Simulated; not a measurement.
**H₂Br+ (singlet): correlated methods under varied settings at distance Br1–H2 = 1.559 Å**

Aim: run H₂Br+ (singlet) at one geometry under a spread of methods and options, and see what each costs and gives.

Method: the settings change from run to run; program: unnamed code, Gaussian basis.

24 further runs of the same task are left out: 21 that didn't finish, 3 set aside as unsound or not needed. Runs told in other sessions of the task aren't counted.

## 1. The system

The geometry derives from a PBE0/def2-TZVP stationary point (not a proven minimum). One bond is set to the value named and the two fragments are kept rigid. No spin-orbit coupling is included. The filled d shell of Br may be among the frozen orbitals whatever the setting's name suggests.

3 atoms, charge 1, spin multiplicity 1.

Atoms are counted from 1 here; the program's logs count them from 0.

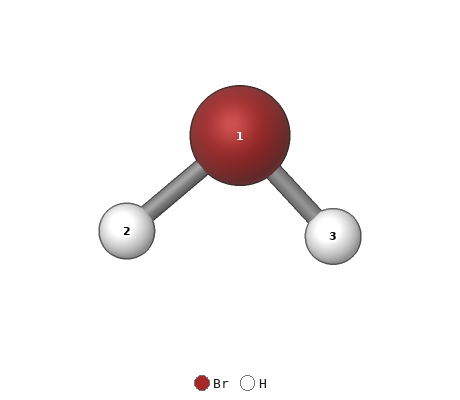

The geometry (bromine red, hydrogen white); atoms are numbered from 1 in the order of the file.

## 2. NEVPT2(4,2)/cc-pVDZ

The input, in.yaml:

```yaml
crystal:
  periodic: [false, false, false]
  atoms:
    - {symbol: Br, position_ang: [0.000000, -0.025568, 0.000994]}
    - {symbol: H, position_ang: [0.000000, 1.052048, -1.125605]}
    - {symbol: H, position_ang: [0.000000, 0.974807, 1.046841]}
basis:
  gaussian: {orbitals: cc-pVDZ}
total_charge: 1
correlation: {method: sc_nevpt2, electrons: all, active_space: {window: {electrons: 4, orbitals: 2}}}
```

The run is started by

```console
$ dft run in.yaml --threads 1 --pin off --events-out ev --progress --plain --max-ram 2393MiB
```

What it wrote:

```text
Functional definition: HF
  name "HF"
  cite "Fock, Z. Phys. 61, 126 (1930) doi:10.1007/BF01340294"
  parent pbe
  exchange = exact_x
  correlation = 0
403 factors; integrals over basis functions are off by at most 1.1e-3 eV
mean field evaluation 1: about -70019.1218 eV, gradient 1.5e1 eV
mean field evaluation 2: about -70019.1260 eV, gradient 1.5e1 eV
mean field evaluation 4: about -70019.9757 eV, gradient 1.2e0 eV
mean field evaluation 8: about -70019.9846 eV, gradient 2.8e-4 eV
mean field -70019.98461807 eV, -2573.1869734638 hartree, gradient 1.3e-6 eV, S^2 0.000000; 0 other end points of the search recorded, 0 dependent functions left out
reference -70019.98461807 eV, -2573.1869734638 hartree; 18, 18 occupied and 19, 19 virtual orbitals, 403 factors
state -70019.98461807 eV, -2573.1869734638 hartree
state -70019.98461807 eV, -2573.1869734638 hartree; corrected -70023.98285995 eV, -2573.3339061428 hartree
WARN: 2 active orbitals are nearly empty or full. The corrections depend on them more than the energy does, and are more stable in an active space without them
Total energy: -70023.98285995 eV, -2573.3339061428 hartree
```

Run time: 0.39 s. Hardware: 1 thread of AMD EPYC 9B14, shared host.

From the report: 1 determinant; active occupations 2.00, 2.00. The report marks this result as in doubt.

## 3. CCSD on UHF/cc-pVTZ-DK

The input, in.yaml:

```yaml
crystal:
  periodic: [false, false, false]
  atoms:
    - {symbol: Br, position_ang: [0.000000, -0.025568, 0.000994]}
    - {symbol: H, position_ang: [0.000000, 1.052048, -1.125605]}
    - {symbol: H, position_ang: [0.000000, 0.974807, 1.046841]}
basis:
  gaussian: {orbitals: cc-pVTZ-DK}
total_charge: 1
magnetization: {spin_polarized: true, initial_magnetization: 0}
correlation: {method: ccsd, electrons: outside_noble_gas, diis_vectors: 1}
output: {forces: true}
```

The command is unchanged.

What it wrote (excerpt; [...] marks lines left out):

```text
Functional definition: HF
  name "HF"
  cite "Fock, Z. Phys. 61, 126 (1930) doi:10.1007/BF01340294"
  parent pbe
[...]
425 factors; integrals over basis functions are off by at most 1.0e-3 eV
[...]
mean field -70892.55744773 eV, -2605.2534335027 hartree, gradient 2.0e-6 eV, S^2 0.000000; 0 other end points of the search recorded, 0 dependent functions left out
14 core orbitals not correlated: weight in the atoms' cores, before any rotation towards them, 1.000 or more for the frozen orbitals, at most 0.000 for the correlated occupied ones
reference -70892.55744773 eV, -2605.2534335027 hartree; 4, 4 occupied and 53, 53 virtual orbitals, 425 factors
second order -4.82594783 eV of doubles, -0.00000000 eV of singles
cycle   1  -5.26403108 eV  change   -4.4e-1 eV  update   4.5e-2
[...]
cycle  12  -5.42991951 eV  change   -1.6e-6 eV  update   1.1e-6
[...]
Total energy: -70897.98736724 eV, -2605.4529793642 hartree
Relativity: scalar
Atom 0 at     0.000000    -0.025568     0.000994 Å, force    -0.000000     1.477988    -1.352426 eV/Å
Atom 1 at     0.000000     1.052048    -1.125605 Å, force    -0.000000    -1.387566     1.498274 eV/Å
Atom 2 at     0.000000     0.974807     1.046841 Å, force     0.000000    -0.090422    -0.145848 eV/Å
Dipole moment:    -0.000000     0.408217    -0.034204 e Å
```

Run time: 3.2 s. Hardware: 1 thread of AMD EPYC 9B14, shared host.

From the report: ⟨S²⟩ of the determinant 0.000 (pure singlet: 0.00); correlation -5.4299 eV; T1 0.008; largest double amplitude 0.06.

## 4. CCSDT(Q)/B on UHF/cc-pVDZ

The input, in.yaml:

```yaml
crystal:
  periodic: [false, false, false]
  atoms:
    - {symbol: Br, position_ang: [0.000000, -0.025568, 0.000994]}
    - {symbol: H, position_ang: [0.000000, 1.052048, -1.125605]}
    - {symbol: H, position_ang: [0.000000, 0.974807, 1.046841]}
basis:
  gaussian: {orbitals: cc-pVDZ}
total_charge: 1
magnetization: {spin_polarized: true, initial_magnetization: 0}
correlation: {method: ccsdt_q_b, electrons: outside_noble_gas}
scf: {lower_state_search: off}
```

Same command.

What it wrote (excerpt; [...] marks lines left out):

```text
Functional definition: HF
  name "HF"
  cite "Fock, Z. Phys. 61, 126 (1930) doi:10.1007/BF01340294"
  parent pbe
[...]
703 factors; integrals over basis functions are off by at most 2.7e-7 eV
[...]
mean field -70019.98465622 eV, -2573.1869748659 hartree, gradient 1.3e-6 eV, S^2 0.000000; 0 other end points of the search recorded, 0 dependent functions left out
14 core orbitals not correlated: weight in the atoms' cores, before any rotation towards them, 1.000 or more for the frozen orbitals, at most 0.000 for the correlated occupied ones
reference -70019.98465622 eV, -2573.1869748659 hartree; 4, 4 occupied and 19, 19 virtual orbitals, 703 factors
second order -3.60335847 eV of doubles, -0.00000000 eV of singles
cycle   1  -4.00721018 eV  change   -4.0e-1 eV  update   4.9e-2
[...]
cycle  11  -4.24382268 eV  change   -3.7e-7 eV  update   3.4e-7
perturbative correction -0.00600707 eV, -0.0002207557 hartree
Total energy: -70024.23448597 eV, -2573.3431532284 hartree
Checks for a lower state left out: stability, starts, cluster_reference, orbital_swaps, neighbouring_geometries, increment
```

Run time: 3.2 s. Hardware: 1 thread of AMD EPYC 9B14, shared host.

From the report: ⟨S²⟩ of the determinant 0.000 (pure singlet: 0.00); correlation -4.2498 eV; T1 0.008; largest double amplitude 0.07.

## 5. CCSDT on RHF/6-31G

The input, in.yaml:

```yaml
crystal:
  periodic: [false, false, false]
  atoms:
    - {symbol: Br, position_ang: [0.000000, -0.025568, 0.000994]}
    - {symbol: H, position_ang: [0.000000, 1.052048, -1.125605]}
    - {symbol: H, position_ang: [0.000000, 0.974807, 1.046841]}
basis:
  gaussian: {orbitals: 6-31G}
total_charge: 1
magnetization: {spin_polarized: false}
correlation: {method: ccsdt, electrons: all}
accuracy: high
```

Launched as before.

What it wrote (excerpt; [...] marks lines left out):

```text
Functional definition: HF
  name "HF"
  cite "Fock, Z. Phys. 61, 126 (1930) doi:10.1007/BF01340294"
  parent pbe
[...]
508 factors; integrals over basis functions are off by at most 3.9e-9 eV
[...]
mean field -70009.89555727 eV, -2572.8162073181 hartree, gradient 1.2e-8 eV, S^2 0.000000; 0 other end points of the search recorded, 0 dependent functions left out
reference -70009.89555727 eV, -2572.8162073181 hartree; 18, 18 occupied and 15, 15 virtual orbitals, 508 factors
second order -6.61675955 eV of doubles, -0.00000000 eV of singles
cycle   1  -6.40986781 eV  change    2.1e-1 eV  update   5.4e-2
[...]
cycle  16  -6.69396707 eV  change    1.9e-9 eV  update   4.3e-9
Total energy: -70016.58952434 eV, -2573.0622060706 hartree
```

It took 12 s on 1 thread of AMD EPYC 9B14, shared host; peak memory 0.43 GiB.

From the report: correlation -6.6940 eV; T1 0.005; largest double amplitude 0.08.

## 6. All runs side by side

 † marks a result that the program doubts.

| level | correlated | functions | energy (eV) | time |
| --- | --- | --- | --- | --- |
| NEVPT2(4,2)/cc-pVDZ † | all | 37 | -70023.9829 | 0.39 s |
| CCSD on UHF/cc-pVTZ-DK | outside noble gas | 71 | -70897.9874 | 3.2 s |
| CCSDT(Q)/B on UHF/cc-pVDZ | outside noble gas | 37 | -70024.2345 | 3.2 s |
| CCSDT on RHF/6-31G | all | 33 | -70016.5895 | 12 s |

## 7. Results

```
quantity                          value
    runs                              4
quickest  NEVPT2(4,2)/cc-pVDZ †, 0.39 s
 slowest       CCSDT on RHF/6-31G, 12 s
```

What this shows: Total energies in different bases, with other cores or another treatment of relativity can't be set against each other. «valence» and «outside noble gas» are the program's key words; the logs give how many orbitals each freezes, and for Ga to Kr the 3d shell needn't follow the word's plain sense. CCSDT on RHF/6-31G took 30 times as long as NEVPT2(4,2)/cc-pVDZ †; the jobs differ in more than the method.
